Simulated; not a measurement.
## Geometry relaxation of CH6GaNO (part 1 of 3)

- system: CH6GaNO
- method: RKS PBE0-D4/def2-TZVP

The geometry is a transition state displaced along its imaginary mode. The reaction was set up to form N2–H4 and to break Ga1–N2 and O3–H4 (atoms counted from 1 in the order of the input); sticks are drawn by distance alone. Figures and captions count atoms from 1; the log counts them from 0 in places.

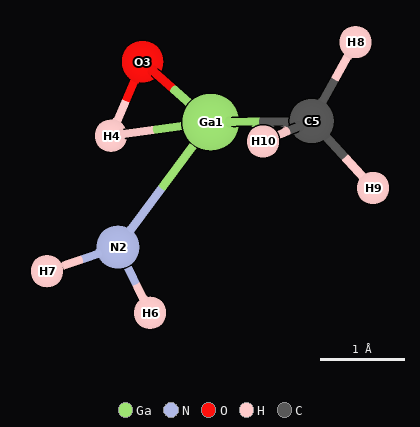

The starting structure (ball-and-stick view, seen at a tilt; atoms are numbered from 1 in the order of the input). Sticks mark near contacts. Bond lengths as drawn: C–Ga 1.94 Å, C–H 1.09 Å, Ga–H 1.86 Å, Ga–N 1.96 Å, Ga–O 1.77 Å, H–N 1.01 Å and H–O 0.96 Å.

Input file
```yaml
crystal:
  periodic: [false, false, false]
  atoms:
    - {symbol: Ga, position_ang: [-0.239521, -0.415657, -0.272828]}
    - {symbol: N, position_ang: [-0.238164, 1.477951, -0.795453]}
    - {symbol: O, position_ang: [-1.171335, -0.453425, -1.774586]}
    - {symbol: H, position_ang: [-0.977488, 0.486125, -1.721055]}
    - {symbol: C, position_ang: [0.588948, -1.209191, 1.290654]}
    - {symbol: H, position_ang: [-0.817652, 2.168382, -0.340742]}
    - {symbol: H, position_ang: [0.570214, 1.932137, -1.195354]}
    - {symbol: H, position_ang: [0.446723, -2.284071, 1.382595]}
    - {symbol: H, position_ang: [0.179269, -0.713402, 2.174580]}
    - {symbol: H, position_ang: [1.659105, -0.988649, 1.252191]}
basis:
  gaussian: {orbitals: def2-TZVP}
hamiltonian: {xc: pbe0, dispersion: d4}
relax: {f_tol: 0.005, max_steps: 200}
```

Run on 4 threads of Arm Neoverse V1, 23 GiB of memory available, shared host.

Launched with:
```bash
dft run in.yaml --threads 4 --pin off --events-out ev --progress --plain --max-ram 9574MiB
```

What the program printed
```
Functional definition: PBE0
  name "PBE0"
  cite "Adamo & Barone, J. Chem. Phys. 110, 6158 (1999) doi:10.1063/1.478522"
  cite "Perdew, Burke & Ernzerhof, Phys. Rev. Lett. 77, 3865 (1996) doi:10.1103/PhysRevLett.77.3865"
  parent pbe
  parameter a = 0.25
  parameter kappa = 0.804
  parameter beta = 0.06672455060314922
  exchange = (1 - a)*pbe_x(kappa = kappa, mu = beta*pi^2/3) + a*exact_x
  correlation = pbe_c(beta = beta)
1163 factors; their error is unknown
mean field evaluation 1: about -57023.2900 eV, gradient 9.5e1 eV
mean field evaluation 2: about -56978.6096 eV, gradient 1.7e2 eV
mean field evaluation 4: about -57039.4152 eV, gradient 1.1e1 eV
mean field evaluation 8: about -57039.6499 eV, gradient 3.2e-1 eV
mean field evaluation 16: about -57039.8359 eV, gradient 4.3e-3 eV
mean field -57039.83585949 eV, -2096.1753048470 hartree, gradient 1.7e-5 eV, S^2 0.000000; 0 other end points of the search recorded, 0 dependent functions left out
the calculation of the forces begins
reference -57039.83588947 eV, -2096.1753059485 hartree; 29, 29 occupied and 148, 148 virtual orbitals, 1163 factors
relax step   1: F+E_penalty+E_count = -57039.97645876 eV  Δ(F+E_penalty+E_count) = +0.000e0 eV  max|allowed force component| = 3.610e0 eV/Å  Δτ_max = 0.0000 Å  (30 SCF iters, accepted)
these checks for a lower state are left out or cut short: starts, cluster_reference, orbital_swaps, neighbouring_geometries, increment
1163 factors; their error is unknown
mean field -57040.33194139 eV, -2096.1935355206 hartree, gradient 1.5e-5 eV, S^2 0.000000; 0 other end points of the search recorded, 0 dependent functions left out
[... from here on the field's lines of each further geometry are left out, up to the last ...]
relax step   2: F+E_penalty+E_count = -57040.47251002 eV  Δ(F+E_penalty+E_count) = -4.961e-1 eV  max|allowed force component| = 1.039e0 eV/Å  Δτ_max = 0.1800 Å  (32 SCF iters, accepted)
relax step   3: F+E_penalty+E_count = -57040.73720986 eV  Δ(F+E_penalty+E_count) = -2.647e-1 eV  max|allowed force component| = 2.246e0 eV/Å  Δτ_max = 0.1972 Å  (32 SCF iters, accepted)
relax step   4: F+E_penalty+E_count = -57040.96891675 eV  Δ(F+E_penalty+E_count) = -2.317e-1 eV  max|allowed force component| = 1.088e0 eV/Å  Δτ_max = 0.2000 Å  (32 SCF iters, accepted)
relax step   5: F+E_penalty+E_count = -57041.08730453 eV  Δ(F+E_penalty+E_count) = -1.184e-1 eV  max|allowed force component| = 1.147e0 eV/Å  Δτ_max = 0.1718 Å  (31 SCF iters, accepted)
relax step   6: F+E_penalty+E_count = -57041.17441405 eV  Δ(F+E_penalty+E_count) = -8.711e-2 eV  max|allowed force component| = 5.256e-1 eV/Å  Δτ_max = 0.1999 Å  (31 SCF iters, accepted)
relax step   7: F+E_penalty+E_count = -57041.20813774 eV  Δ(F+E_penalty+E_count) = -3.372e-2 eV  max|allowed force component| = 1.553e-1 eV/Å  Δτ_max = 0.2000 Å  (32 SCF iters, accepted)
relax step   8: F+E_penalty+E_count = -57041.21062534 eV  Δ(F+E_penalty+E_count) = -2.488e-3 eV  max|allowed force component| = 1.452e-1 eV/Å  Δτ_max = 0.0184 Å  (31 SCF iters, accepted)
relax step   9: F+E_penalty+E_count = -57041.21187807 eV  Δ(F+E_penalty+E_count) = -1.253e-3 eV  max|allowed force component| = 4.360e-2 eV/Å  Δτ_max = 0.0365 Å  (32 SCF iters, accepted)
relax step  10: F+E_penalty+E_count = -57041.21032326 eV  Δ(F+E_penalty+E_count) = +1.555e-3 eV  max|allowed force component| = 9.802e-1 eV/Å  Δτ_max = 0.1985 Å  (30 SCF iters, rejected (line search))
relax step  11: F+E_penalty+E_count = -57041.21796126 eV  Δ(F+E_penalty+E_count) = -6.083e-3 eV  max|allowed force component| = 1.909e-1 eV/Å  Δτ_max = 0.0992 Å  (32 SCF iters, accepted)
relax step  12: F+E_penalty+E_count = -57041.23104718 eV  Δ(F+E_penalty+E_count) = -1.309e-2 eV  max|allowed force component| = 2.163e-1 eV/Å  Δτ_max = 0.0968 Å  (31 SCF iters, accepted)
relax step  13: F+E_penalty+E_count = -57041.26442436 eV  Δ(F+E_penalty+E_count) = -3.338e-2 eV  max|allowed force component| = 4.483e-1 eV/Å  Δτ_max = 0.1500 Å  (30 SCF iters, accepted)
relax step  14: F+E_penalty+E_count = -57041.29418548 eV  Δ(F+E_penalty+E_count) = -2.976e-2 eV  max|allowed force component| = 1.062e0 eV/Å  Δτ_max = 0.1951 Å  (30 SCF iters, accepted)
relax step  15: F+E_penalty+E_count = -57041.37972559 eV  Δ(F+E_penalty+E_count) = -8.554e-2 eV  max|allowed force component| = 4.515e-1 eV/Å  Δτ_max = 0.2000 Å  (30 SCF iters, accepted)
relax step  16: F+E_penalty+E_count = -57041.43874849 eV  Δ(F+E_penalty+E_count) = -5.902e-2 eV  max|allowed force component| = 3.312e-1 eV/Å  Δτ_max = 0.2000 Å  (29 SCF iters, accepted)
relax step  17: F+E_penalty+E_count = -57041.47786338 eV  Δ(F+E_penalty+E_count) = -3.911e-2 eV  max|allowed force component| = 2.404e-1 eV/Å  Δτ_max = 0.2000 Å  (29 SCF iters, accepted)
relax step  18: F+E_penalty+E_count = -57041.49381572 eV  Δ(F+E_penalty+E_count) = -1.595e-2 eV  max|allowed force component| = 9.685e-2 eV/Å  Δτ_max = 0.2000 Å  (29 SCF iters, accepted)
relax step  19: F+E_penalty+E_count = -57041.49398478 eV  Δ(F+E_penalty+E_count) = -1.691e-4 eV  max|allowed force component| = 8.195e-2 eV/Å  Δτ_max = 0.0054 Å  (33 SCF iters, accepted)
relax step  20: F+E_penalty+E_count = -57041.49589366 eV  Δ(F+E_penalty+E_count) = -1.909e-3 eV  max|allowed force component| = 5.739e-2 eV/Å  Δτ_max = 0.0625 Å  (32 SCF iters, accepted)
relax step  21: F+E_penalty+E_count = -57041.49606038 eV  Δ(F+E_penalty+E_count) = -1.667e-4 eV  max|allowed force component| = 1.988e-2 eV/Å  Δτ_max = 0.0312 Å  (31 SCF iters, accepted)
relax step  22: F+E_penalty+E_count = -57041.49636738 eV  Δ(F+E_penalty+E_count) = -3.070e-4 eV  max|allowed force component| = 1.267e-2 eV/Å  Δτ_max = 0.0146 Å  (32 SCF iters, accepted)
relax step  23: F+E_penalty+E_count = -57041.49638165 eV  Δ(F+E_penalty+E_count) = -1.427e-5 eV  max|allowed force component| = 5.131e-3 eV/Å  Δτ_max = 0.0040 Å  (32 SCF iters, accepted)
relax step  24: F+E_penalty+E_count = -57041.49638639 eV  Δ(F+E_penalty+E_count) = -4.735e-6 eV  max|allowed force component| = 4.201e-3 eV/Å  Δτ_max = 0.0035 Å  (33 SCF iters, accepted)
relax step  25: F+E_penalty+E_count = -57041.49639672 eV  Δ(F+E_penalty+E_count) = -1.033e-5 eV  max|allowed force component| = 1.225e-2 eV/Å  Δτ_max = 0.0108 Å  (32 SCF iters, accepted)
relax step  26: F+E_penalty+E_count = -57041.49640256 eV  Δ(F+E_penalty+E_count) = -5.847e-6 eV  max|allowed force component| = 2.222e-2 eV/Å  Δτ_max = 0.0309 Å  (31 SCF iters, accepted)
relax step  27: F+E_penalty+E_count = -57041.49642179 eV  Δ(F+E_penalty+E_count) = -1.923e-5 eV  max|allowed force component| = 1.307e-2 eV/Å  Δτ_max = 0.0055 Å  (32 SCF iters, accepted)
relax step  28: F+E_penalty+E_count = -57041.49643968 eV  Δ(F+E_penalty+E_count) = -1.790e-5 eV  max|allowed force component| = 6.202e-3 eV/Å  Δτ_max = 0.0073 Å  (33 SCF iters, accepted)
relax step  29: F+E_penalty+E_count = -57041.49647232 eV  Δ(F+E_penalty+E_count) = -3.264e-5 eV  max|allowed force component| = 9.569e-3 eV/Å  Δτ_max = 0.0264 Å  (31 SCF iters, accepted)
relax step  30: F+E_penalty+E_count = -57041.49625228 eV  Δ(F+E_penalty+E_count) = +2.200e-4 eV  max|allowed force component| = 7.278e-2 eV/Å  Δτ_max = 0.0656 Å  (30 SCF iters, rejected (line search))
relax step  31: F+E_penalty+E_count = -57041.49649944 eV  Δ(F+E_penalty+E_count) = -2.712e-5 eV  max|allowed force component| = 1.359e-2 eV/Å  Δτ_max = 0.0239 Å  (32 SCF iters, accepted)
relax step  32: F+E_penalty+E_count = -57041.49649530 eV  Δ(F+E_penalty+E_count) = +4.135e-6 eV  max|allowed force component| = 2.587e-2 eV/Å  Δτ_max = 0.0269 Å  (30 SCF iters, rejected (line search))
relax step  33: F+E_penalty+E_count = -57041.49652362 eV  Δ(F+E_penalty+E_count) = -2.419e-5 eV  max|allowed force component| = 5.945e-3 eV/Å  Δτ_max = 0.0133 Å  (31 SCF iters, accepted)
relax step  34: F+E_penalty+E_count = -57041.49655731 eV  Δ(F+E_penalty+E_count) = -3.368e-5 eV  max|allowed force component| = 1.996e-2 eV/Å  Δτ_max = 0.0412 Å  (30 SCF iters, accepted)
relax step  35: F+E_penalty+E_count = -57041.49646329 eV  Δ(F+E_penalty+E_count) = +9.401e-5 eV  max|allowed force component| = 5.124e-2 eV/Å  Δτ_max = 0.0503 Å  (30 SCF iters, rejected (line search))
relax step  36: F+E_penalty+E_count = -57041.49658838 eV  Δ(F+E_penalty+E_count) = -3.108e-5 eV  max|allowed force component| = 1.324e-2 eV/Å  Δτ_max = 0.0127 Å  (32 SCF iters, accepted)
relax step  37: F+E_penalty+E_count = -57041.49661555 eV  Δ(F+E_penalty+E_count) = -2.716e-5 eV  max|allowed force component| = 6.099e-3 eV/Å  Δτ_max = 0.0198 Å  (31 SCF iters, accepted)
relax step  38: F+E_penalty+E_count = -57041.49657160 eV  Δ(F+E_penalty+E_count) = +4.395e-5 eV  max|allowed force component| = 3.937e-2 eV/Å  Δτ_max = 0.0428 Å  (31 SCF iters, rejected (line search))
relax step  39: F+E_penalty+E_count = -57041.49663663 eV  Δ(F+E_penalty+E_count) = -2.108e-5 eV  max|allowed force component| = 9.911e-3 eV/Å  Δτ_max = 0.0209 Å  (32 SCF iters, accepted)
relax step  40: F+E_penalty+E_count = -57041.49664397 eV  Δ(F+E_penalty+E_count) = -7.336e-6 eV  max|allowed force component| = 1.468e-2 eV/Å  Δτ_max = 0.0269 Å  (31 SCF iters, accepted)
relax step  41: F+E_penalty+E_count = -57041.49666674 eV  Δ(F+E_penalty+E_count) = -2.278e-5 eV  max|allowed force component| = 1.627e-2 eV/Å  Δτ_max = 0.0116 Å  (33 SCF iters, accepted)
relax step  42: F+E_penalty+E_count = -57041.49668629 eV  Δ(F+E_penalty+E_count) = -1.954e-5 eV  max|allowed force component| = 1.051e-2 eV/Å  Δτ_max = 0.0082 Å  (32 SCF iters, accepted)
relax step  43: F+E_penalty+E_count = -57041.49670647 eV  Δ(F+E_penalty+E_count) = -2.018e-5 eV  max|allowed force component| = 1.193e-2 eV/Å  Δτ_max = 0.0187 Å  (31 SCF iters, accepted)
relax step  44: F+E_penalty+E_count = -57041.49671244 eV  Δ(F+E_penalty+E_count) = -5.972e-6 eV  max|allowed force component| = 1.919e-2 eV/Å  Δτ_max = 0.0227 Å  (32 SCF iters, accepted)
relax step  45: F+E_penalty+E_count = -57041.49672599 eV  Δ(F+E_penalty+E_count) = -1.355e-5 eV  max|allowed force component| = 1.443e-2 eV/Å  Δτ_max = 0.0016 Å  (33 SCF iters, accepted)
relax step  46: F+E_penalty+E_count = -57041.49672727 eV  Δ(F+E_penalty+E_count) = -1.278e-6 eV  max|allowed force component| = 1.477e-2 eV/Å  Δτ_max = 0.0009 Å  (33 SCF iters, accepted)
relax step  47: F+E_penalty+E_count = -57041.49674515 eV  Δ(F+E_penalty+E_count) = -1.788e-5 eV  max|allowed force component| = 8.508e-3 eV/Å  Δτ_max = 0.0123 Å  (31 SCF iters, accepted)
relax step  48: F+E_penalty+E_count = -57041.49676070 eV  Δ(F+E_penalty+E_count) = -1.556e-5 eV  max|allowed force component| = 1.685e-2 eV/Å  Δτ_max = 0.0338 Å  (31 SCF iters, accepted)
relax step  49: F+E_penalty+E_count = -57041.49677285 eV  Δ(F+E_penalty+E_count) = -1.214e-5 eV  max|allowed force component| = 8.498e-3 eV/Å  Δτ_max = 0.0015 Å  (34 SCF iters, accepted)
relax step  50: F+E_penalty+E_count = -57041.49678056 eV  Δ(F+E_penalty+E_count) = -7.713e-6 eV  max|allowed force component| = 6.684e-4 eV/Å  Δτ_max = 0.0023 Å  (33 SCF iters, accepted)
relax step  51: F+E_penalty+E_count = -57041.49679294 eV  Δ(F+E_penalty+E_count) = -1.238e-5 eV  max|allowed force component| = 2.745e-3 eV/Å  Δτ_max = 0.0176 Å  (31 SCF iters, accepted)
relax step  52: F+E_penalty+E_count = -57041.49653427 eV  Δ(F+E_penalty+E_count) = +2.587e-4 eV  max|allowed force component| = 6.988e-2 eV/Å  Δτ_max = 0.0670 Å  (30 SCF iters, rejected (line search))
the calculation of the forces begins
reference -57041.35482021 eV, -2096.2311256237 hartree; 29, 29 occupied and 148, 148 virtual orbitals, 1163 factors
relax step  53: F+E_penalty+E_count = -57041.49680100 eV  Δ(F+E_penalty+E_count) = -8.064e-6 eV  max|allowed force component| = 2.900e-3 eV/Å  Δτ_max = 0.0125 Å  (32 SCF iters, accepted)
```

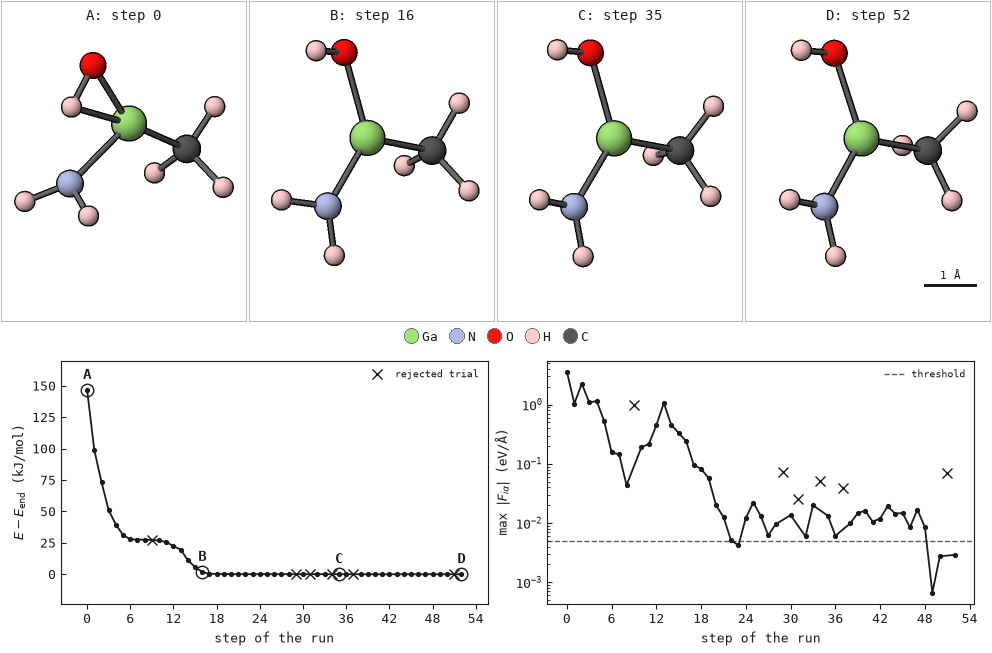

Frames of the relaxation (ball-and-stick view, seen at a tilt) above the curves, on which the letters mark them (the first geometry is step 0 here and step 1 in the log).

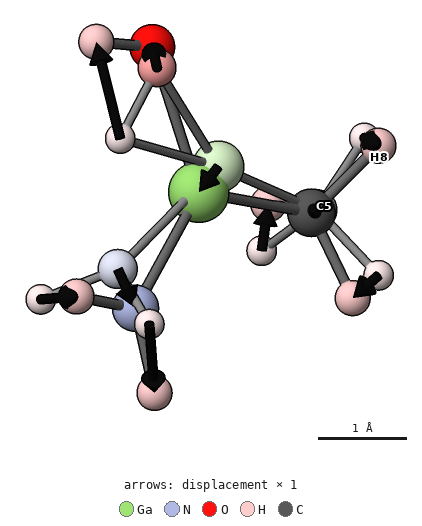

Start (faint) and end (solid) with the displacements as black arrows, at true length (ball-and-stick view, seen at a tilt). The two geometries are laid on each other by the best rigid fit. The energy falls by 146.7 kJ/mol in 52 geometry steps. Largest force component: 3.6 eV/Å at the start, 0.0029 eV/Å at the end. The line search rejected the trial steps at points 9, 29, 31, 34, 37, 51 (counted from 0) and went back. H4 moves most after the best rigid fit: 1.17 Å. By element the largest moves are H 1.17 Å, O 0.73 Å, N 0.50 Å, Ga 0.38 Å, C 0.16 Å. Among the contacts that change: Ga1–H4 1.859 → 2.360 Å, Ga1–N2 1.964 → 1.818 Å, Ga1–O3 1.768 → 1.795 Å, Ga1–C5 1.939 → 1.948 Å. Among the angles that change: N2–Ga1–O3 78.2° → 116.4°, O3–Ga1–C5 154.3° → 118.0°, Ga1–O3–H4 79.9° → 114.6°. (Atoms are counted from 1 in the order of the input.)

```
1163 factors; their error is unknown
mean field -57041.35478975 eV, -2096.2311245045 hartree, gradient 1.9e-5 eV, S^2 0.000000; 1 other end points of the search recorded, 0 dependent functions left out
the calculation of the forces begins
reference -57041.35482021 eV, -2096.2311256237 hartree; 29, 29 occupied and 148, 148 virtual orbitals, 1163 factors
Total energy: -57041.49683145 eV, -2096.2363444407 hartree
Atom 0 at    -0.227526    -0.038750    -0.239344 Å, force    -0.000409    -0.000697    -0.000022 eV/Å
Atom 1 at     0.129481     1.710230    -0.584239 Å, force     0.000549     0.001787    -0.000137 eV/Å
Atom 2 at    -1.473944    -0.816769    -1.269792 Å, force     0.000100    -0.000431     0.000261 eV/Å
Atom 3 at    -1.866326    -0.238962    -1.926178 Å, force     0.000137     0.000515     0.000098 eV/Å
Atom 4 at     0.623204    -1.117904     1.141037 Å, force     0.000998    -0.001159     0.002297 eV/Å
Atom 5 at    -0.327586     2.259403    -1.291279 Å, force    -0.000018    -0.000324     0.000013 eV/Å
Atom 6 at     0.802191     2.251410    -0.069423 Å, force    -0.000381    -0.001106    -0.000156 eV/Å
Atom 7 at     0.845610    -2.112573     0.751889 Å, force    -0.000425     0.002900     0.001382 eV/Å
Atom 8 at    -0.052230    -1.235512     1.991092 Å, force     0.002182    -0.000073    -0.002754 eV/Å
Atom 9 at     1.547225    -0.660373     1.496238 Å, force    -0.002731    -0.001412    -0.000982 eV/Å
Dipole moment:     0.173852     0.387510     0.041876 e Å
```

Trajectory as extended XYZ (Å, eV, eV/Å), 46 of the 53 frames kept, from step=1 to step=53
```
10
Properties=species:S:1:pos:R:3:forces:R:3 step=1 energy=-57039.97646
Ga   -0.2395   -0.4157   -0.2728    0.2534   0.9605   0.1442
N    -0.2382    1.4780   -0.7955    0.7147   0.7227   0.9438
O    -1.1713   -0.4534   -1.7746   -0.7527  -3.6104  -0.2200
H    -0.9775    0.4861   -1.7211   -0.4081   1.8918  -1.1870
C     0.5889   -1.2092    1.2907   -0.0391  -0.0653  -0.0528
H    -0.8177    2.1684   -0.3407    0.1945   0.0785   0.2072
H     0.5702    1.9321   -1.1954    0.1112   0.0868   0.2583
H     0.4467   -2.2841    1.3826   -0.0238  -0.0216  -0.0326
H     0.1793   -0.7134    2.1746    0.0021  -0.0260  -0.0457
H     1.6591   -0.9886    1.2522   -0.0522  -0.0169  -0.0154
10
Properties=species:S:1:pos:R:3:forces:R:3 step=2 energy=-57040.47251
Ga   -0.2469   -0.3684   -0.2976    0.1074   0.6887  -0.0187
N    -0.2374    1.5080   -0.8029    0.5322   0.6376   0.6857
O    -1.2053   -0.6236   -1.7827    0.3056   0.3169   0.4105
H    -1.0665    0.3788   -1.8350   -0.7801  -0.8254  -1.0391
C     0.5789   -1.1641    1.2620   -0.0370  -0.1442  -0.0212
H    -0.7244    2.1825   -0.2049    0.2567  -0.3664  -0.2080
H     0.6536    1.9474   -1.0535   -0.3802  -0.2593   0.1836
H     0.4310   -2.2396    1.3437   -0.0050  -0.0094  -0.0057
H     0.1683   -0.6732    2.1470    0.0113  -0.0215   0.0000
H     1.6488   -0.9476    1.2239   -0.0111  -0.0169   0.0130
```

The PBE0-D4/def2-TZVP run behind this (10 atoms in its input) took 2.4 min of wall time on 4 threads of Arm Neoverse V1. The machine was shared, and the program was a development build.
